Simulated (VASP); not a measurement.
# Gap of GaSe, level by level, part 6 of 6

Aim: the band gap of GaSe at many levels of theory on one cell, with the cost of each. LASPH is on for some levels and off for others; the table marks which. The start is a cell from a database of measured crystal structures.

VASP 6.6.1, plane waves and PAW; the level of theory is named at each step.

So far, least gap on mesh and path (eV): step 2 (bands, level LDA, k 4×4×1) 0.981; step 4 (bands, level PBE, k 4×4×1) 1.19; step 5 (bands, level TB-mBJ, k 4×4×1) 1.88; step 6 (bands, level BLYP, k 4×4×1) 1.16; step 8 (bands, level HSE06, k 4×4×1) 1.94.

The database entry behind the starting cell differs from later determinations by our own check (a about 0.4 % short), so it need not match the best structure at ambient conditions.

## (10) Bands with HSEsol, k 4×4×1

This step: HSEsol; plane waves and PAW (Ga_d, Se) (VASP 6.6.1).

HSEsol is the screened hybrid built on PBEsol.

Contents of INCAR:

```
SYSTEM = GaSe
PREC = Accurate
ENCUT = 400
EDIFF = 1E-06
NELM = 100
ISMEAR = 0
SIGMA = 0.02
LREAL = .FALSE.
ALGO = Normal
LHFCALC = .TRUE.
AEXX = 0.25
GGA = PS
HFSCREEN = 0.2
LASPH = .TRUE.
NBANDS = 47
PRECFOCK = Fast
LORBIT = 11
LWAVE = .FALSE.
LCHARG = .FALSE.
KPAR = 2
```

Contents of POSCAR:

```
GaSe
1.0
    3.7420000000      0.0000000000      0.0000000000
   -1.8710000000      3.2406670610      0.0000000000
    0.0000000000      0.0000000000     15.9190000000
Ga Se
4 4
Direct
    0.3333333333      0.6666666667      0.1770000000
    0.6666666667      0.3333333333      0.6770000000
    0.3333333333      0.6666666667      0.3230000000
    0.6666666667      0.3333333333      0.8230000000
    0.3333333333      0.6666666667      0.6000000000
    0.6666666667      0.3333333333      0.1000000000
    0.3333333333      0.6666666667      0.9000000000
    0.6666666667      0.3333333333      0.4000000000
```

Contents of KPOINTS:

```
Automatic mesh
0
Gamma
4 4 1
0 0 0
```

Contents of KPOINTS_OPT:

```
Line mode
6
Line-mode
Reciprocal
  0.00000000   0.00000000   0.00000000 GAMMA
  0.50000000   0.00000000   0.00000000 M

  0.50000000   0.00000000   0.00000000 M
  0.33333333   0.33333333   0.00000000 K

  0.33333333   0.33333333   0.00000000 K
  0.00000000   0.00000000   0.00000000 GAMMA

  0.00000000   0.00000000   0.00000000 GAMMA
  0.00000000   0.00000000   0.50000000 A

  0.00000000   0.00000000   0.50000000 A
  0.50000000   0.00000000   0.50000000 L

  0.50000000   0.00000000   0.50000000 L
  0.33333333   0.33333333   0.50000000 H

  0.33333333   0.33333333   0.50000000 H
  0.00000000   0.00000000   0.50000000 A

  0.50000000   0.00000000   0.50000000 L
  0.50000000   0.00000000   0.00000000 M

  0.33333333   0.33333333   0.00000000 K
  0.33333333   0.33333333   0.50000000 H
```

The projector-augmented-wave data sets are Ga_d and Se (PBE family, release 64).

Command:

```
$ mpirun -np 8 vasp_std
```

The program printed:

```text
[banner, memory and clock lines left out]
running    8 mpi-ranks, on    1 nodes
[...]
[... a notice as in an earlier step ...]

 [... a notice as in an earlier step ...]

 LDA part: xc-table for (Slater+PW92), standard interpolation
 [... a notice as in an earlier step ...]

 found WAVECAR, reading the header
  number of bands has changed, file:    47 present:    48
  trying to continue reading WAVECAR, but it might fail
 POSCAR, INCAR and KPOINTS ok, starting setup
[...]
reading WAVECAR
 random initialization beyond band           47
 the WAVECAR file was read successfully
 initial charge from wavefunction
 entering main loop
       N       E                     dE             d eps       ncg     rms          rms(c)
DAV:   1    -0.382160221521E+02   -0.38216E+02   -0.20509E+00   536   0.200E+01    0.152E+00
DAV:   2    -0.382363525891E+02   -0.20330E-01   -0.43228E-01   440   0.497E+00    0.214E+00
DAV:   3    -0.382308405500E+02    0.55120E-02   -0.35328E-02   552   0.146E+00    0.148E+00
[...]
DAV:  11    -0.382285256580E+02    0.46226E-06   -0.10626E-06   280   0.139E-02
   1 F= -.38228526E+02 E0= -.38228526E+02  d E =-.543843E-14
 Start KPOINTS_OPT (optional k-point list driver)
k-point batch [1-4\54]
       N       E                     dE             ncg
DAV:   1     0.506778346564E+03   -0.13945E+04      424
DAV:   2    -0.219007048440E+04   -0.26968E+04      400
DAV:   3    -0.269409987696E+04   -0.50403E+03      464
DAV:   4    -0.274472613594E+04   -0.50626E+02      480
[...]
DAV:   8    -0.274673868678E+04   -0.37899E-04      488
DAV:   9    -0.274673868779E+04   -0.10117E-05      344
DAV:  10    -0.274673868785E+04   -0.61038E-07      304
[...]
k-point batch [53-54\54]
       N       E                     dE             ncg
DAV:   1     0.491976204788E+04   -0.45174E+04      216
DAV:   2     0.358372967017E+04   -0.13360E+04      208
DAV:   3     0.337245512069E+04   -0.21127E+03      208
DAV:   4     0.335805891507E+04   -0.14396E+02      264
DAV:   5     0.335767230256E+04   -0.38661E+00      232
DAV:   6     0.335765653893E+04   -0.15764E-01      296
DAV:   7     0.335765610595E+04   -0.43298E-03      272
DAV:   8     0.335765609993E+04   -0.60168E-05      192
DAV:   9     0.335765609977E+04   -0.15766E-06      152
```

Wall time 22 min (8 MPI ranks of Intel Xeon Platinum 8488C (Sapphire Rapids), shared host); peak memory 2.7 GiB; 2.6 h of CPU time.

OUTCAR, selected parts (step 10):

```text
 POSITION                                       TOTAL-FORCE (eV/Angst)
 -----------------------------------------------------------------------------------
     -0.00000      2.16044      2.81766         0.000000      0.000000     -1.529589
      1.87100      1.08022     10.77716        -0.000000     -0.000000     -1.529589
     -0.00000      2.16044      5.14184         0.000000      0.000000      1.529589
      1.87100      1.08022     13.10134        -0.000000     -0.000000      1.529589
     -0.00000      2.16044      9.55140        -0.000000      0.000000      0.710294
      1.87100      1.08022      1.59190        -0.000000      0.000000      0.710294
     -0.00000      2.16044     14.32710         0.000000      0.000000     -0.710294
      1.87100      1.08022      6.36760         0.000000     -0.000000     -0.710294
 -----------------------------------------------------------------------------------
    total drift:                               -0.000002     -0.000007     -0.000013

  FREE ENERGIE OF THE ION-ELECTRON SYSTEM (eV)
  ---------------------------------------------------
  free  energy   TOTEN  =       -38.2285256580 eV

  energy  without entropy=      -38.2285256580  energy(sigma->0) =      -38.22852566

[... 2 parts as in an earlier step ...]

[... 1 further part left out ...]
[key lines of the parts left out:]
E-fermi :   2.9749
```

The electronic bands at the labelled points (eV, zero at the valence-band top; v1 is the highest filled band, c1 the lowest empty one):

```
    point     v4     v3     v2     v1    c1    c2    c3    c4
        Γ  -1.17  -1.01  -1.01   0.00  2.02  3.06  3.31  3.40
        M  -2.54  -2.35  -2.30  -2.08  1.86  2.00  2.53  2.91
        K  -2.52  -2.52  -2.38  -2.38  1.87  2.51  3.75  3.75
        Γ  -1.17  -1.01  -1.01   0.00  2.02  3.06  3.31  3.40
        A  -1.06  -1.06  -0.88  -0.88  2.63  2.63  3.35  3.35
        L  -2.38  -2.38  -2.38  -2.38  2.14  2.14  2.47  2.47
        H  -2.95  -2.95  -2.10  -2.10  2.15  2.15  3.48  3.48
        A  -1.06  -1.06  -0.88  -0.88  2.63  2.63  3.35  3.35
jump to L  -2.38  -2.38  -2.38  -2.38  2.14  2.14  2.47  2.47
        M  -2.54  -2.35  -2.30  -2.08  1.86  2.00  2.53  2.91
jump to K  -2.52  -2.52  -2.38  -2.38  1.87  2.51  3.75  3.75
        H  -2.95  -2.95  -2.10  -2.10  2.15  2.15  3.48  3.48
```

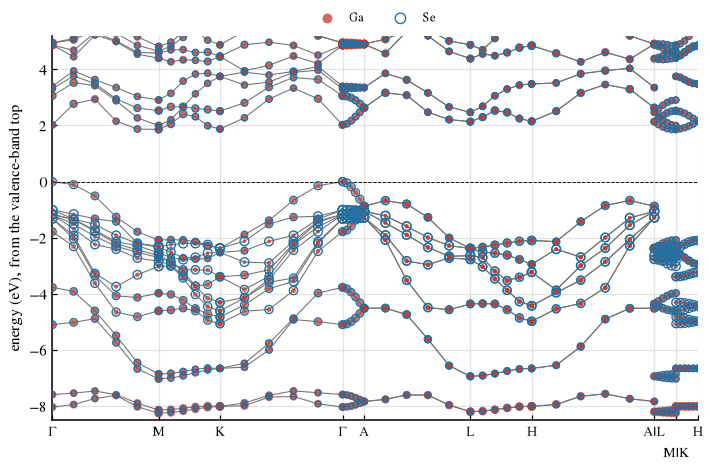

Electronic bands along the path; dots are coloured as in the legend, and their area grows with the weight.

The gap is 1.86 eV, indirect, from Γ to M. Against LDA that is +0.88 eV; this run took 31 times the core time, on fewer points of the path.

## (11) Bands with PBE + SOC

This step: PBE, spin-orbit coupling; plane waves and PAW (Ga_d, Se) (VASP 6.6.1).

Spin-orbit coupling needs spinors and the noncollinear program, where each band holds one electron.

Contents of INCAR:

```
SYSTEM = GaSe
PREC = Accurate
ENCUT = 400
EDIFF = 1E-06
NELM = 100
ISMEAR = 0
SIGMA = 0.02
LREAL = .FALSE.
ALGO = Normal
GGA = PE
LNONCOLLINEAR = .TRUE.
MAGMOM = 0 0 0 0 0 0 0 0 0 0 0 0 0 0 0 0 0 0 0 0 0 0 0 0
NBANDS = 94
GGA_COMPAT = .FALSE.
LASPH = .TRUE.
LSORBIT = .TRUE.
LORBIT = 11
LWAVE = .FALSE.
LCHARG = .FALSE.
KPAR = 2
NCORE = 4
```

POSCAR is that of step 10.

Contents of KPOINTS:

```
Automatic mesh
0
Gamma
5 5 1
0 0 0
```

Edit KPOINTS_OPT of step 10 so:

```diff
@@ -1,3 +1,3 @@
 Line mode
-6
+12
 Line-mode
```

Command:

```
$ mpirun -np 8 vasp_ncl
```

The program printed:

```text
[... set-up lines as in an earlier step ...]
 entering main loop
       N       E                     dE             d eps       ncg     rms          rms(c)
DAV:   1     0.776246638256E+03    0.77625E+03   -0.27990E+04  1048   0.196E+03
DAV:   2     0.137944340037E+03   -0.63830E+03   -0.61306E+03   996   0.575E+02
DAV:   3    -0.139540702062E+02   -0.15190E+03   -0.14076E+03  1168   0.192E+02
DAV:   4    -0.297276328523E+02   -0.15774E+02   -0.15516E+02  1152   0.613E+01
[...]
DAV:  13    -0.300537033971E+02   -0.26262E-04   -0.55000E-05  1144   0.342E-02    0.966E-03
DAV:  14    -0.300537021264E+02    0.12707E-05   -0.82088E-06  1216   0.273E-02    0.342E-03
DAV:  15    -0.300537026431E+02   -0.51672E-06   -0.31569E-06   944   0.103E-02
   1 F= -.30053703E+02 E0= -.30053703E+02  d E =-.163186E-26  mag=     0.0000    -0.0000     0.0000
 Start KPOINTS_OPT (optional k-point list driver)
k-point batch [1-5\108]
       N       E                     dE             ncg
DAV:   1     0.147745047050E+04    0.82643E+03     1018
DAV:   2    -0.174595301040E+04   -0.32234E+04     1012
DAV:   3    -0.251780455097E+04   -0.77185E+03     1232
DAV:   4    -0.259199671691E+04   -0.74192E+02     1136
DAV:   5    -0.259650769793E+04   -0.45110E+01     1312
DAV:   6    -0.259659703761E+04   -0.89340E-01     1314
DAV:   7    -0.259660043325E+04   -0.33956E-02     1536
DAV:   8    -0.259660045880E+04   -0.25542E-04     1306
DAV:   9    -0.259660045965E+04   -0.85142E-06      920
[...]
k-point batch [106-108\108]
       N       E                     dE             ncg
DAV:   1     0.542703425387E+04   -0.62374E+04      604
DAV:   2     0.348759360607E+04   -0.19394E+04      620
DAV:   3     0.307862914071E+04   -0.40896E+03      656
DAV:   4     0.303655568784E+04   -0.42073E+02      688
DAV:   5     0.303466218822E+04   -0.18935E+01      704
DAV:   6     0.303460412899E+04   -0.58059E-01      754
DAV:   7     0.303460186939E+04   -0.22596E-02      816
DAV:   8     0.303460185173E+04   -0.17660E-04      808
DAV:   9     0.303460185141E+04   -0.31499E-06      464
```

Elapsed: 4.5 min, on 8 MPI ranks; peak memory 2.5 GiB.

Parts of OUTCAR (step 11):

```text
  Total        2.6231460      2.6231460      5.8568692      0.0000000      0.0000000      0.0000000
  in kB       21.7710348     21.7710348     48.6096093      0.0000000      0.0000000      0.0000000
  external PRESSURE =      30.7172263 kB  Pullay stress =       0.0000000 kB

 POSITION                                       TOTAL-FORCE (eV/Angst)
 -----------------------------------------------------------------------------------
     -0.00000      2.16044      2.81766         0.000000     -0.000000     -1.221147
      1.87100      1.08022     10.77716        -0.000000      0.000000     -1.221147
     -0.00000      2.16044      5.14184         0.000000     -0.000000      1.221147
      1.87100      1.08022     13.10134        -0.000000      0.000000      1.221147
     -0.00000      2.16044      9.55140         0.000000     -0.000000      0.247489
      1.87100      1.08022      1.59190        -0.000000      0.000000      0.247489
     -0.00000      2.16044     14.32710         0.000000     -0.000000     -0.247489
      1.87100      1.08022      6.36760        -0.000000      0.000000     -0.247489
 -----------------------------------------------------------------------------------
    total drift:                                0.000000     -0.000000      0.000000

  FREE ENERGIE OF THE ION-ELECTRON SYSTEM (eV)
  ---------------------------------------------------
  free  energy   TOTEN  =       -30.0537026431 eV

  energy  without entropy=      -30.0537026431  energy(sigma->0) =      -30.05370264

 magnetization (x)
# of ion       s       p       d       tot
------------------------------------------
    1        0.000  -0.000  -0.000  -0.000
    2        0.000   0.000   0.000   0.000
    3        0.000  -0.000   0.000  -0.000
    4        0.000  -0.000   0.000  -0.000
    5        0.000  -0.000   0.000  -0.000
    6        0.000   0.000   0.000   0.000
    7        0.000   0.000   0.000   0.000
    8        0.000  -0.000   0.000  -0.000
--------------------------------------------------
tot          0.000   0.000   0.000   0.000

 magnetization (y)
# of ion       s       p       d       tot
------------------------------------------
    1        0.000   0.000   0.000   0.000
    2        0.000   0.000   0.000   0.000
    3        0.000   0.000   0.000   0.000
    4        0.000   0.000   0.000   0.000
    5       -0.000  -0.000  -0.000  -0.000
    6        0.000  -0.000  -0.000  -0.000
    7        0.000   0.000   0.000   0.000
    8       -0.000   0.000   0.000  -0.000
--------------------------------------------------
tot         -0.000   0.000  -0.000  -0.000

 magnetization (z)
# of ion       s       p       d       tot
------------------------------------------
    1        0.000   0.000   0.000   0.000
    2        0.000   0.000   0.000   0.000
    3        0.000   0.000   0.000   0.000
    4        0.000   0.000   0.000   0.000
    5        0.000   0.000   0.000   0.000
    6        0.000   0.000   0.000   0.000
    7        0.000   0.000   0.000   0.000
    8        0.000   0.000   0.000   0.000
--------------------------------------------------
tot          0.000   0.000   0.000   0.000

[... 1 part as in an earlier step ...]

[... 2 further parts left out ...]
[key lines of the parts left out:]
E-fermi :   3.5991
```

LASPH is switched on together with spin-orbit coupling, so the change from the scalar run holds both. At this level the cell is under a pressure of 3.1 GPa, so at these settings it is away from equilibrium.

Electronic bands along the path, in eV, zero at the valence-band top; v1 is the highest filled band, c1 the lowest empty one:

```
    point     v4     v3     v2     v1    c1    c2    c3    c4
        Γ  -0.80  -0.80   0.00   0.00  1.17  1.17  2.18  2.18
        M  -2.10  -2.10  -1.93  -1.93  1.21  1.21  1.27  1.27
        K  -2.18  -2.18  -2.18  -2.18  1.31  1.31  1.91  1.91
        Γ  -0.80  -0.80   0.00   0.00  1.17  1.17  2.18  2.18
        A  -0.82  -0.82  -0.82  -0.82  1.80  1.80  1.80  1.80
        L  -2.14  -2.14  -2.14  -2.14  1.48  1.48  1.48  1.48
        H  -1.96  -1.96  -1.92  -1.92  1.55  1.55  1.58  1.58
        A  -0.82  -0.82  -0.82  -0.82  1.80  1.80  1.80  1.80
jump to L  -2.14  -2.14  -2.14  -2.14  1.48  1.48  1.48  1.48
        M  -2.10  -2.10  -1.93  -1.93  1.21  1.21  1.27  1.27
jump to K  -2.18  -2.18  -2.18  -2.18  1.31  1.31  1.91  1.91
        H  -1.96  -1.96  -1.92  -1.92  1.55  1.55  1.58  1.58
```

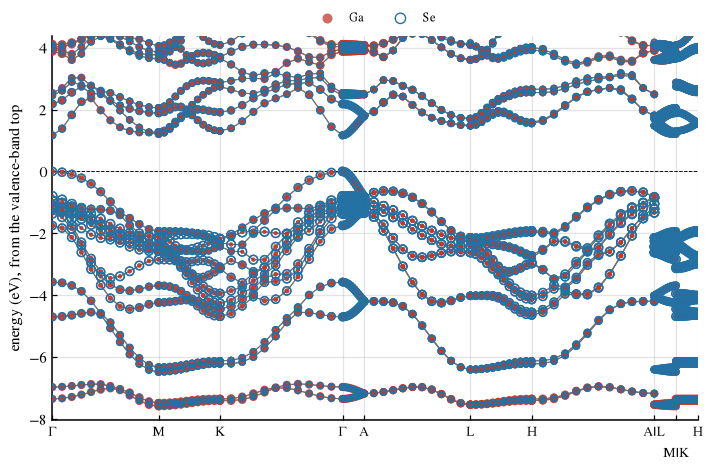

Electronic bands along the path; dots are coloured as in the legend, and their area grows with the weight.

The gap is 1.17 eV, direct at Γ. Against PBE that is -0.02 eV, on another mesh; this run took 6.1 times the core time.

## (12) The ladder as a table

This step: ladder of functionals on one cell; plane waves and PAW (VASP 6.6.1).

No new run; the numbers come from the runs before.

A gap of 0 means none; cost is the wall time of each run, as given at its step, times its ranks, without the set-up around it; LASPH differs between rows, which moves results and costs too. Results by level, by row:

```
    level  gap (eV)  least direct gap (eV)  pressure (GPa)  cost (core minutes)  LASPH
      LDA     0.981                  0.981           -1.35                 5.73    off
   PBEsol     1.093                  1.093            0.42                 5.87    off
      PBE     1.187                  1.187            3.37                 5.87    off
   TB-mBJ     1.875                  2.224               -                 8.53     on
     BLYP     1.155                  1.155            6.79                 6.13    off
    HSE06     1.942                  2.138               -                  128     on
   HSEsol      1.86                  2.024               -                  176     on
PBE + SOC     1.166                  1.166            3.07                 35.6     on
```

## (13) Outcome

| Item | Value |
| --- | --- |
| gap, LDA | 0.981 eV |
| gap, PBEsol | 1.09 eV |
| gap, PBE | 1.19 eV |
| gap, TB-mBJ | 1.88 eV |
| gap, BLYP | 1.16 eV |
| gap, HSE06 | 1.94 eV |
| gap, HSEsol | 1.86 eV |
| gap, PBE + SOC | 1.17 eV |

For GaSe, without spin-orbit coupling, the functional decides between a gap of 0.981 eV (LDA) and 1.94 eV (HSE06), while across these levels the cost spans a factor of 31. HSE06 moves the gap by +0.76 eV from PBE, at about 22 times the core time, though on fewer points of the path. Spin-orbit coupling changes the PBE gap by -0.02 eV (the two runs use different meshes). TB-mBJ lands -0.07 eV from HSE06 at 6.6 % of its cost. The levels disagree on whether the gap is direct: it is with LDA, PBEsol, PBE, BLYP and PBE + SOC. All levels use one geometry, and one mesh but for spin-orbit runs, kept coarse to afford the hybrids, so no gap here is fully converged. Costs come from a shared host, and the hybrids use PRECFOCK = Fast. These are single-particle gaps of a static lattice, without excitons or temperature. LASPH is on for some levels and off for others, so differences between them are not the functional's alone. The spin-orbit shifts include the switch to LASPH.

[Lines on the potential files, build, host, timing and source positions are cut from VASP's logs without a mark.]

[Logs are printed without paths, hosts, clocks, repeated set-up lines and the standing remarks that a program may print on its own settings, such as how far it seeks lower states.]

[Hosts, paths, dates, database ids (printed as entryN), source tags and the programs' standing remarks are cut or masked in the printed files.]

[A measured line is paired with the nearest computed mode of its activity, which favours agreement.]

[In band tables of VASP the shares of atoms and orbitals are scaled to a sum of 1 inside the atoms' spheres.]
